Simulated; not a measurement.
## H_i (8-fold void) in SiO2 (P3_221), charge 0

Aim: the structure, spin and electronic states of H_i (8-fold void) in SiO2 (P3_221) with charge 0. The model is a cell of 72 host atoms with 1 H put in.

Method: plane-wave PAW DFT, PBEsol; relaxation and single points of a defect supercell.

## 1. The structure

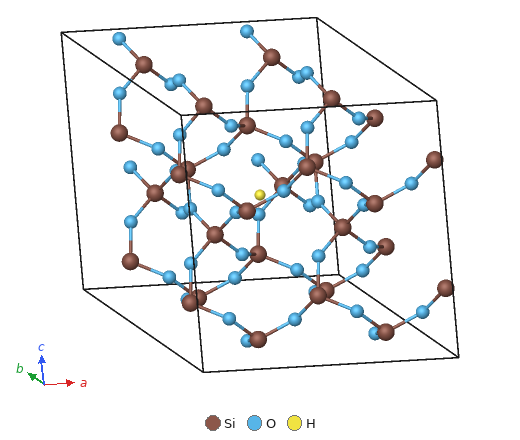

The starting structure, seen from a free direction (silicon brown, oxygen blue, hydrogen yellow). Some periodic images of atoms are drawn too.

The cell holds 73 atoms: 24 Si, 48 O and 1 H. Its edges and angles: a = 9.896 Å, b = 9.896 Å, c = 10.882 Å, α = 90.0°, β = 90.0°, γ = 120.0°. It derives from SiO2 (space group P3_221). Nearest the centre at fractional (1.000, 0.174, 0.417): H73 at 0.00 Å, O53 at 2.28 Å, O4 at 2.28 Å, O59 at 2.28 Å, O7 at 2.28 Å, O15 at 2.39 Å, O45 at 2.39 Å, Si11 at 2.48 Å.

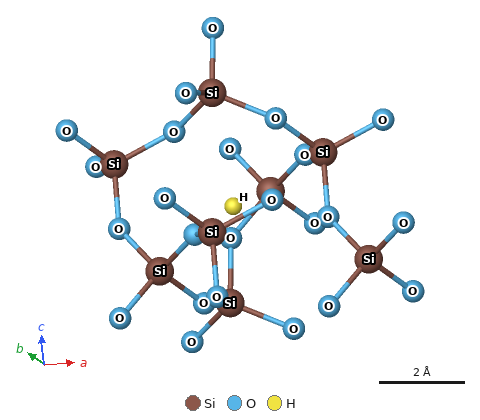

The atoms within 5 Å of the centre.

The host's dielectric constants go in as inputs: (2.49, 2.49, 2.52) for the electrons alone, (4.63, 4.63, 4.85) with the ions, from a response run on this crystal (DFPT, PBEsol) at that run's own cell.

The cell's shortest repeat is 9.9 Å.

The run is spin-polarised, with the moment locked to 1 μB.

## 2. Relaxation, PBEsol

Random displacements of about 0.05 Å break the site symmetry at the start, so that the relaxation can reach a distorted minimum if there is one. Forces are taken at one point at (¼, ¼, ¼). The electron count is odd, so at least one spin is unpaired; this run locks the moment at 1 μB.

Contents of q0_M1.relax/input.yaml:

```yaml
crystal:
  lattice:
    - [9.89647401, 0.0, 0.0]
    - [-4.94823701, 8.5705979, 0.0]
    - [0.0, 0.0, 10.88248217]
  atoms:
    - { symbol: Si, position: [0.0, 0.23513139, 0.16666667] }
    - { symbol: Si, position: [0.26486861, 0.26486861, 0.0] }
    - { symbol: Si, position: [0.23513139, 0.0, 0.33333333] }
    - { symbol: O, position: [0.07267881, 0.36643258, 0.27399048] }
    - { symbol: O, position: [0.29375378, 0.42732119, 0.44065715] }
    - { symbol: O, position: [0.13356742, 0.20624622, 0.10732382] }
    - { symbol: O, position: [0.20624622, 0.13356742, 0.39267618] }
    - { symbol: O, position: [0.42732119, 0.29375378, 0.05934285] }
    - { symbol: O, position: [0.36643258, 0.07267881, 0.22600952] }
    - { symbol: Si, position: [0.0, 0.23513139, 0.66666667] }
    - { symbol: Si, position: [0.26486861, 0.26486861, 0.5] }
    - { symbol: Si, position: [0.23513139, 0.0, 0.83333333] }
    - { symbol: O, position: [0.07267881, 0.36643258, 0.77399048] }
    - { symbol: O, position: [0.29375378, 0.42732119, 0.94065715] }
    - { symbol: O, position: [0.13356742, 0.20624622, 0.60732382] }
    - { symbol: O, position: [0.20624622, 0.13356742, 0.89267618] }
    - { symbol: O, position: [0.42732119, 0.29375378, 0.55934285] }
    - { symbol: O, position: [0.36643258, 0.07267881, 0.72600952] }
    - { symbol: Si, position: [0.0, 0.73513139, 0.16666667] }
    - { symbol: Si, position: [0.26486861, 0.76486861, 0.0] }
    - { symbol: Si, position: [0.23513139, 0.5, 0.33333333] }
    - { symbol: O, position: [0.07267881, 0.86643258, 0.27399048] }
    - { symbol: O, position: [0.29375378, 0.92732119, 0.44065715] }
    - { symbol: O, position: [0.13356742, 0.70624622, 0.10732382] }
    - { symbol: O, position: [0.20624622, 0.63356742, 0.39267618] }
    - { symbol: O, position: [0.42732119, 0.79375378, 0.05934285] }
    - { symbol: O, position: [0.36643258, 0.57267881, 0.22600952] }
    - { symbol: Si, position: [0.0, 0.73513139, 0.66666667] }
    - { symbol: Si, position: [0.26486861, 0.76486861, 0.5] }
    - { symbol: Si, position: [0.23513139, 0.5, 0.83333333] }
    - { symbol: O, position: [0.07267881, 0.86643258, 0.77399048] }
    - { symbol: O, position: [0.29375378, 0.92732119, 0.94065715] }
    - { symbol: O, position: [0.13356742, 0.70624622, 0.60732382] }
    - { symbol: O, position: [0.20624622, 0.63356742, 0.89267618] }
    - { symbol: O, position: [0.42732119, 0.79375378, 0.55934285] }
    - { symbol: O, position: [0.36643258, 0.57267881, 0.72600952] }
    - { symbol: Si, position: [0.5, 0.23513139, 0.16666667] }
    - { symbol: Si, position: [0.76486861, 0.26486861, 0.0] }
    - { symbol: Si, position: [0.73513139, 0.0, 0.33333333] }
    - { symbol: O, position: [0.57267881, 0.36643258, 0.27399048] }
    - { symbol: O, position: [0.79375378, 0.42732119, 0.44065715] }
    - { symbol: O, position: [0.63356742, 0.20624622, 0.10732382] }
    - { symbol: O, position: [0.70624622, 0.13356742, 0.39267618] }
    - { symbol: O, position: [0.92732119, 0.29375378, 0.05934285] }
    - { symbol: O, position: [0.86643258, 0.07267881, 0.22600952] }
    - { symbol: Si, position: [0.5, 0.23513139, 0.66666667] }
    - { symbol: Si, position: [0.76486861, 0.26486861, 0.5] }
    - { symbol: Si, position: [0.73513139, 0.0, 0.83333333] }
    - { symbol: O, position: [0.57267881, 0.36643258, 0.77399048] }
    - { symbol: O, position: [0.79375378, 0.42732119, 0.94065715] }
    - { symbol: O, position: [0.63356742, 0.20624622, 0.60732382] }
    - { symbol: O, position: [0.70624622, 0.13356742, 0.89267618] }
    - { symbol: O, position: [0.92732119, 0.29375378, 0.55934285] }
    - { symbol: O, position: [0.86643258, 0.07267881, 0.72600952] }
    - { symbol: Si, position: [0.5, 0.73513139, 0.16666667] }
    - { symbol: Si, position: [0.76486861, 0.76486861, 0.0] }
    - { symbol: Si, position: [0.73513139, 0.5, 0.33333333] }
    - { symbol: O, position: [0.57267881, 0.86643258, 0.27399048] }
    - { symbol: O, position: [0.79375378, 0.92732119, 0.44065715] }
    - { symbol: O, position: [0.63356742, 0.70624622, 0.10732382] }
    - { symbol: O, position: [0.70624622, 0.63356742, 0.39267618] }
    - { symbol: O, position: [0.92732119, 0.79375378, 0.05934285] }
    - { symbol: O, position: [0.86643258, 0.57267881, 0.22600952] }
    - { symbol: Si, position: [0.5, 0.73513139, 0.66666667] }
    - { symbol: Si, position: [0.76486861, 0.76486861, 0.5] }
    - { symbol: Si, position: [0.73513139, 0.5, 0.83333333] }
    - { symbol: O, position: [0.57267881, 0.86643258, 0.77399048] }
    - { symbol: O, position: [0.79375378, 0.92732119, 0.94065715] }
    - { symbol: O, position: [0.63356742, 0.70624622, 0.60732382] }
    - { symbol: O, position: [0.70624622, 0.63356742, 0.89267618] }
    - { symbol: O, position: [0.92732119, 0.79375378, 0.55934285] }
    - { symbol: O, position: [0.86643258, 0.57267881, 0.72600952] }
    - { symbol: H, position: [1.0, 0.173757, 0.416667] }
  host:
    repeats: [2, 2, 2]
    atoms:
      - { symbol: Si, position: [0.0, 0.47026278, 0.33333333] }
      - { symbol: Si, position: [0.52973722, 0.52973722, 0.0] }
      # ... 7 more atoms of the perfect host
basis:
  ecutwfc: 420
  xc_grid: 2
hamiltonian:
  xc: pbesol
  pseudopotentials: { kind: paw, paw: { folder: soft_1 }, xc_functional: pbe }
kpoints:
  mp_grid: { grid: [1, 1, 1], shift: [0.25, 0.25, 0.25] }
magnetization:
  spin_polarized: true
  initial_magnetization: 1
  spin_locking: { lock_magnetization: hard }
scf:
  occupations: { method: fixed }
  max_iter: 60
output:
  forces: true
  charged_corrections:
    epsilon: [2.49, 2.49, 2.52]
    static_epsilon: [4.63, 4.63, 4.85]
    defect_position: [1.0, 0.173757, 0.416667]
relax:
  f_tol: 0.02
  max_steps: 80
  random_displacement: { amplitude: 0.05, seed: 1087 }
checkpoint:
  write: "../q0_M1.relax.run"
  compress: false
  write_wavefunctions: true
  write_every: 100000
```

Run with:

```console
dft run input.yaml --threads 4 --pin off --max-ram 7536MiB --backend cpu --events-out ev --progress --plain --runs-dir out
```

Numbers of over 12 decimals in the logs are rounded to 6 here.

The log of the run:

```text
[... repeated set-up lines and file paths are left out, and long positions are rounded to six places ...]
Engine: dft, aarch64-unknown-linux-gnu
Pseudopotentials: kind: paw
Pseudopotential: Si, paw, valence charge 4, recommended cutoff 420 eV (normal), soft_1/Si.paw
Pseudopotential: O, paw, valence charge 6, recommended cutoff 420 eV (normal), soft_1/O.paw
Pseudopotential: H, paw, valence charge 1, recommended cutoff 420 eV (normal), soft_1/H.paw
Functional definition: PBEsol
  exchange = pbesol_x
  correlation = pbesol_c
Crystal: 73 atoms, lattice volume = 923.038 Å³
Basis set: ecut = 420 eV, 18049 PW (Γ), exchange–correlation on 144×144×150 points (8 copies of the dense FFT grid, shifted against one another)
Bands: 266, of which v1, the nominal top of the filled ones, is band 193 counted from 1 (192 counted from 0)
Symmetry: 1 space group operations
k-points: 1
Non-local potential: Si, projectors of the file, l = 0: 2, l = 1: 2, l = 2: 1
Non-local potential: O, projectors of the file, l = 0: 2, l = 1: 2, l = 2: 1
Non-local potential: H, projectors of the file, l = 0: 2, l = 1: 1
PAW form: soft (Blöchl's): semilocal exchange-correlation on the pseudo side does not see the compensation charge
PAW frozen core: Si, regenerated for the run's functional, and the local potential with it (the file was generated under x = pbe(κ = 0.804, μ = 0.219515), c = pbe(β = 0.066725))
PAW frozen core: O, regenerated for the run's functional, and the local potential with it (the file was generated under x = pbe(κ = 0.804, μ = 0.219515), c = pbe(β = 0.066725))
PAW one-centre angular grid: Si, 110 points (default); XC on 64 Gauss nodes
PAW one-centre angular grid: O, 110 points (default); XC on 64 Gauss nodes
PAW one-centre angular grid: H, 110 points (default); XC on 64 Gauss nodes
Starting moments: Σ|m| = 1 μB on 73 of 73 sites
Initial wavefunctions: pseudopotential atomic-orbital guess
Functional: x = pbesol(κ = 0.804, μ = 0.123457), c = pbesol(β = 0.046)
SCF iter   1: F=—  HF=-41963.466301 eV  |F-HF|=—  |Δ(HF+E_count)|=         —  Δρ=6.21e-2 (↑6.13e-2 ↓6.21e-2)  dr2=1.26e2  dr2_m=4.08e-1  M=1.000 μB ∫|m|=1.044 μB  β_m=0.30  ethr=3.10e-3  ⟨swp⟩=5.0  Hψ=1740  notcnv=0  defer=138
preconditioner: auto → Resta (q_TF=auto, 2.358 Å⁻¹)  ε∞=2.8  [insulator: Δε(μ)=3.777 eV  Ē_g=17.871 eV  n_scr=212 (ndim 8)  ℏωp=24.0 eV  f_vac=0.006  ε∞_Penn≈2.8]
spin=Collinear: Resta preconditioning applied to the charge; magnetization (m = ρ↑ − ρ↓) channel mixes plain (no charge-response kernel on spin).
SCF iter   2: F=—  HF=-41934.946324 eV  |F-HF|=—  |Δ(HF+E_count)|=    2.85e1  Δρ=2.89e-2 (↑2.87e-2 ↓2.89e-2)  dr2=2.76e1  dr2_m=2.20e-1  M=1.000 μB ∫|m|=1.039 μB  β_m=0.42  ethr=3.10e-3  ⟨swp⟩=3.0  Hψ=951  notcnv=0  defer=142
SCF iter   3: F=—  HF=-41929.021949 eV  |F-HF|=—  |Δ(HF+E_count)|=    5.92e0  Δρ=1.26e-2 (↑1.26e-2 ↓1.24e-2)  dr2=2.71e0  dr2_m=4.90e-2  M=1.000 μB ∫|m|=1.068 μB  β_m=0.67  ethr=3.10e-3  ⟨swp⟩=2.0  Hψ=820  notcnv=0  defer=143
SCF iter   4: F=—  HF=-41929.006194 eV  |F-HF|=—  |Δ(HF+E_count)|=   1.58e-2  Δρ=1.14e-3 (↑1.14e-3 ↓1.11e-3)  dr2=4.97e-2  dr2_m=2.11e-4  M=1.000 μB ∫|m|=1.047 μB  β_m=0.78  ethr=7.05e-4  ⟨swp⟩=4.0  Hψ=865  notcnv=0  defer=142
SCF iter   5: F=—  HF=-41929.048655 eV  |F-HF|=—  |Δ(HF+E_count)|=   4.25e-2  Δρ=6.54e-4 (↑6.48e-4 ↓6.54e-4)  dr2=1.23e-2  dr2_m=1.85e-5  M=1.000 μB ∫|m|=1.042 μB  β_m=0.78  ethr=1.29e-5  ⟨swp⟩=3.0  Hψ=833  notcnv=0  defer=143
SCF iter   6: F=—  HF=-41929.055335 eV  |F-HF|=—  |Δ(HF+E_count)|=   6.68e-3  Δρ=3.30e-4 (↑3.29e-4 ↓3.30e-4)  dr2=2.95e-3  dr2_m=3.86e-6  M=1.000 μB ∫|m|=1.041 μB  β_m=0.74  ethr=3.19e-6  ⟨swp⟩=3.0  Hψ=790  notcnv=0  defer=143
SCF iter   7: F=—  HF=-41929.055680 eV  |F-HF|=—  |Δ(HF+E_count)|=   3.46e-4  Δρ=1.10e-4 (↑1.10e-4 ↓1.09e-4)  dr2=3.47e-4  dr2_m=5.99e-7  M=1.000 μB ∫|m|=1.041 μB  β_m=0.83  ethr=7.67e-7  ⟨swp⟩=2.0  Hψ=788  notcnv=0  defer=143
SCF iter   8: F=—  HF=-41929.056033 eV  |F-HF|=—  |Δ(HF+E_count)|=   3.53e-4  Δρ=4.11e-5 (↑4.11e-5 ↓4.07e-5)  dr2=4.54e-5  dr2_m=7.23e-8  M=1.000 μB ∫|m|=1.041 μB  β_m=0.70  ethr=9.03e-8  ⟨swp⟩=2.0  Hψ=787  notcnv=0  defer=143
SCF iter   9: F=-41929.056058 eV  HF=-41929.056055 eV  |F-HF|=2.97e-6  |Δ(HF+E_count)|=   2.19e-5  Δρ=5.23e-6 (↑5.23e-6 ↓4.84e-6)  dr2=9.36e-7  dr2_m=1.47e-8  M=1.000 μB ∫|m|=1.041 μB  ethr=2.60e-9  ⟨swp⟩=4.0  Hψ=1599  notcnv=0
SCF 1 converged in 9 iterations: F = -41929.056058 eV  dr2 = 9.36e-7
  greatest PAW one-centre occupation: 0.864 electrons in one spin orbital (limit 2), on the O atom at site 70 (counted from 0), in its partial waves of l = 0
relax step   1: F+E_penalty+E_count = -41929.05605772 eV  Δ(F+E_penalty+E_count) = +0.000e0 eV  max|allowed force component| = 4.126e0 eV/Å  Δτ_max = 0.0000 Å  (9 SCF iters, dr2 threshold 1.00e-5 eV, accepted)
[... the SCF cycles and remarks between the steps are left out from here to the last step ...]
relax step   2: F+E_penalty+E_count = -41930.84276856 eV  Δ(F+E_penalty+E_count) = -1.787e0 eV  max|allowed force component| = 2.416e0 eV/Å  Δτ_max = 0.0577 Å  (6 SCF iters, dr2 threshold 1.00e-4 eV, accepted)
relax step   3: F+E_penalty+E_count = -41931.91403846 eV  Δ(F+E_penalty+E_count) = -1.071e0 eV  max|allowed force component| = 7.606e-1 eV/Å  Δτ_max = 0.2000 Å  (6 SCF iters, dr2 threshold 1.00e-4 eV, accepted)
relax step   4: F+E_penalty+E_count = -41932.03764712 eV  Δ(F+E_penalty+E_count) = -1.236e-1 eV  max|allowed force component| = 2.084e-1 eV/Å  Δτ_max = 0.1946 Å  (6 SCF iters, dr2 threshold 5.73e-5 eV, accepted)
relax step   5: F+E_penalty+E_count = -41932.06208588 eV  Δ(F+E_penalty+E_count) = -2.444e-2 eV  max|allowed force component| = 1.686e-1 eV/Å  Δτ_max = 0.0698 Å  (8 SCF iters, dr2 threshold 3.26e-6 eV, accepted)
relax step   6: F+E_penalty+E_count = -41932.06683428 eV  Δ(F+E_penalty+E_count) = -4.748e-3 eV  max|allowed force component| = 3.543e-2 eV/Å  Δτ_max = 0.0576 Å  (7 SCF iters, dr2 threshold 2.14e-6 eV, accepted)
relax step   7: F+E_penalty+E_count = -41932.06860466 eV  Δ(F+E_penalty+E_count) = -1.770e-3 eV  max|allowed force component| = 1.786e-2 eV/Å  Δτ_max = 0.0566 Å  (8 SCF iters, accepted)
SCF iter   1: F=—  HF=-41932.064654 eV  |F-HF|=—  |Δ(HF+E_count)|=         —  Δρ=3.74e-4 (↑3.74e-4 ↓2.97e-4)  dr2=4.42e-4  dr2_m=8.10e-4  M=1.000 μB ∫|m|=1.043 μB  β_m=0.30  ethr=2.82e-6  ⟨swp⟩=5.0  Hψ=1056  notcnv=0  defer=143
SCF iter   2: F=—  HF=-41932.066069 eV  |F-HF|=—  |Δ(HF+E_count)|=   1.42e-3  Δρ=2.77e-4 (↑2.77e-4 ↓2.11e-4)  dr2=2.37e-4  dr2_m=4.29e-4  M=1.000 μB ∫|m|=1.043 μB  β_m=0.65  ethr=1.15e-7  ⟨swp⟩=2.5  Hψ=783  notcnv=0  defer=138
SCF iter   3: F=—  HF=-41932.069806 eV  |F-HF|=—  |Δ(HF+E_count)|=   3.74e-3  Δρ=3.27e-5 (↑3.27e-5 ↓3.25e-5)  dr2=2.24e-5  dr2_m=1.39e-6  M=1.000 μB ∫|m|=1.043 μB  β_m=0.61  ethr=6.16e-8  ⟨swp⟩=3.5  Hψ=1123  notcnv=0  defer=139
SCF iter   4: F=—  HF=-41932.068782 eV  |F-HF|=—  |Δ(HF+E_count)|=   1.02e-3  Δρ=1.36e-5 (↑1.19e-5 ↓1.36e-5)  dr2=2.83e-6  dr2_m=5.39e-7  M=1.000 μB ∫|m|=1.043 μB  β_m=0.76  ethr=5.81e-9  ⟨swp⟩=2.0  Hψ=712  notcnv=0  defer=137
SCF iter   5: F=—  HF=-41932.068784 eV  |F-HF|=—  |Δ(HF+E_count)|=   2.42e-6  Δρ=3.73e-6 (↑3.48e-6 ↓3.73e-6)  dr2=3.20e-7  dr2_m=4.73e-8  M=1.000 μB ∫|m|=1.043 μB  β_m=0.77  ethr=7.36e-10  ⟨swp⟩=2.5  Hψ=711  notcnv=0  defer=137
iter 6 did not close the SCF: its close was put off for a magnetic moment that had not settled (scf_convergence_deferred on its scf_iter line)
SCF iter   6: F=-41932.068784 eV  HF=-41932.068784 eV  |F-HF|=1.16e-10  |Δ(HF+E_count)|=   1.69e-7  Δρ=2.05e-6 (↑2.05e-6 ↓1.61e-6)  dr2=7.40e-8  dr2_m=5.53e-9  M=1.000 μB ∫|m|=1.043 μB  β_m=0.89  ethr=2.60e-11  ⟨swp⟩=5.0  Hψ=1689  notcnv=0
SCF iter   7: F=-41932.068784 eV  HF=-41932.068784 eV  |F-HF|=1.92e-8  |Δ(HF+E_count)|=   3.90e-8  Δρ=1.13e-6 (↑1.03e-6 ↓1.13e-6)  dr2=3.01e-8  dr2_m=5.18e-10  M=1.000 μB ∫|m|=1.043 μB  ethr=1.92e-11  ⟨swp⟩=2.0  Hψ=1612  notcnv=0
SCF 8 converged in 7 iterations: F = -41932.068784 eV  dr2 = 3.01e-8
relax step   8: F+E_penalty+E_count = -41932.06878422 eV  Δ(F+E_penalty+E_count) = -1.796e-4 eV  max|allowed force component| = 9.842e-3 eV/Å  Δτ_max = 0.0211 Å  (7 SCF iters, accepted)
NSCF: frozen V_eff on 1 k-points
the band table was solved once a step of the walk had ended and its energy, with any forces and stress, was formed, with the checks that follow a solve (2892 applications of the Hamiltonian). They found nothing against the state; [...]
SCF converged after 7 iterations
Stability checked in part: among states of this total moment the steps that led to this state did not find it unstable. No probe was made; neither looks for a lower state of another moment (fixed_total_moment; see scf.lower_state_search)
Magnetization: 1.0000 μB (193.0000 up, 192.0000 down)
Absolute magnetization: 1.0426 μB (∫|ρ↑−ρ↓|, with the PAW one-centre terms)
Spin contamination: 0.0015 ħ² per cell (⟨S²⟩ above its minimum at these occupations)
Per-site moments (μB) at R_I (Å): [(-7.639981247964819e-5, 0.668229), (-8.955464888507652e-6, 0.668005), (0.000645634, 0.667173), [... 70 left out ...]
Free energy (F): -41932.068784 eV
Harris-Foulkes:  -41932.068784 eV  (|F-HF|=1.92e-8)
Internal energy: -41932.068784 eV  (E = F + TS)
E sigma→0 (E₀):  -41932.068784 eV
Fermi energy:    3.929041 (↑ 3.929041, ↓ 2.222815) eV
--- Per-component energies (eV) ---
  E_band       = -1723.867205
  E_kinetic    = 9305.759842
  E_local      = -23449.193696  (includes V_loc(G=0)·N_el)
  E_nonlocal   = 3060.847242
  E_hartree    = 8544.945063
  E_xc         = -4767.965299
  E_vxc        = -5544.098541  (∫ρ·V_xc dr)
  E_paw        = -19535.881682  (= ΣΔE_a)
  E_vpaw       = -2187.114174  (= ΣTr[D̂ρ^β])
  E_aug_tail   = 0.039343  (compensation charges beyond the density's cutoff)
  E_ewald      = -15093.070873
  E_core_change = 2.451277  (= ΣΔE_core)
  E_smearing   = -0.000000  (= −TS)
  E_closure    = -0.000000  (closes the sum)
  Σ components = -41932.068784   (vs F -41932.068784, Δ=0.00e0)
--- Forces (eV/Å), atoms counted from 1 ---
  atom   1  Si     0.00315590     0.00520424    -0.00488944
  atom   2  Si     0.00317453    -0.00136585    -0.00046547
  [... 1 atom left out ...]
  atom   4  O     -0.00221825    -0.00410124    -0.00028374
  atom   5  O      0.00229568    -0.00570341     0.00434433
  [... 1 atom left out ...]
  atom   7  O     -0.00129618    -0.00190132    -0.00408516
  [... 3 atoms left out ...]
  atom  11  Si     0.00470707     0.00600097    -0.00345637
  [... 3 atoms left out ...]
  atom  15  O     -0.00037654    -0.00213529     0.00001623
  [... 23 atoms left out ...]
  atom  39  Si    -0.00518132     0.00128582     0.00984191
  [... 5 atoms left out ...]
  atom  45  O     -0.00045898    -0.00319491    -0.00311001
  [... 7 atoms left out ...]
  atom  53  O      0.00628471     0.00262543     0.00145989
  [... 5 atoms left out ...]
  atom  59  O     -0.00094478     0.00095953     0.00057626
  [... 13 atoms left out ...]
  atom  73  H      0.00093093    -0.00133405     0.00132719
  max |Σ_I F_I| component: 8.76e-5 eV/Å
--- Band table (eV) ---
  k-point 0 ↑: bands = ["-16.8252", "-16.6729", "-16.6642", "-16.6181", [... 258 left out ...] "14.0169", "14.0847", "14.1128", "14.1509"]
  k-point 0 ↓: bands = ["-16.8196", "-16.6656", "-16.6617", "-16.6121", [... 258 left out ...] "14.0417", "14.1104", "14.1340", "14.1571"]
--- Relaxed structure (8 steps of the walk, 8 accepted, 0 SCFs on fresh bases) ---
  F+E_penalty+E_count = -41932.06878422 eV   max|allowed force component| = 9.842e-3 eV/Å
  atoms:
    - { symbol: Si, position: [-0.000309, 0.235142, 0.164603] }
    - { symbol: Si, position: [0.265731, 0.264358, 0.001606] }
    [... 1 atom left out ...]
    - { symbol: O, position: [0.072641, 0.371622, 0.268097] }
    - { symbol: O, position: [0.291294, 0.426143, 0.438181] }
    [... 1 atom left out ...]
    - { symbol: O, position: [0.212186, 0.133274, 0.394841] }
    [... 3 atoms left out ...]
    - { symbol: Si, position: [0.264491, 0.265970, 0.500491] }
    [... 3 atoms left out ...]
    - { symbol: O, position: [0.135786, 0.209070, 0.610293] }
    [... 23 atoms left out ...]
    - { symbol: Si, position: [0.735886, 0.001560, 0.333994] }
    [... 5 atoms left out ...]
    - { symbol: O, position: [0.864462, 0.073258, 0.224113] }
    [... 7 atoms left out ...]
    - { symbol: O, position: [0.927558, 0.299285, 0.566573] }
    [... 5 atoms left out ...]
    - { symbol: O, position: [0.788318, 0.921409, 0.439740] }
    [... 13 atoms left out ...]
    - { symbol: H, position: [1.000209, 0.173920, 0.417175] }
```

The job ended after 3.8 min (4 threads of Arm Neoverse V1, shared host; peak memory 2.7 GiB).

(Part 1 of 2 ends here.)

[Logs are printed without paths, hosts, clocks, repeated set-up lines and the standing remarks that a program may print on its own settings, such as how far it seeks lower states.]

[Hosts, paths, dates, database ids (printed as entryN), source tags and the programs' standing remarks are cut or masked in the printed files.]

[A defect's name tells the site on which it was built; relaxed atoms can leave that site.]

[For some hosts the program warned that the k-mesh of the response run may be too coarse for force constants and the static dielectric constant; such warnings are not shown here.]
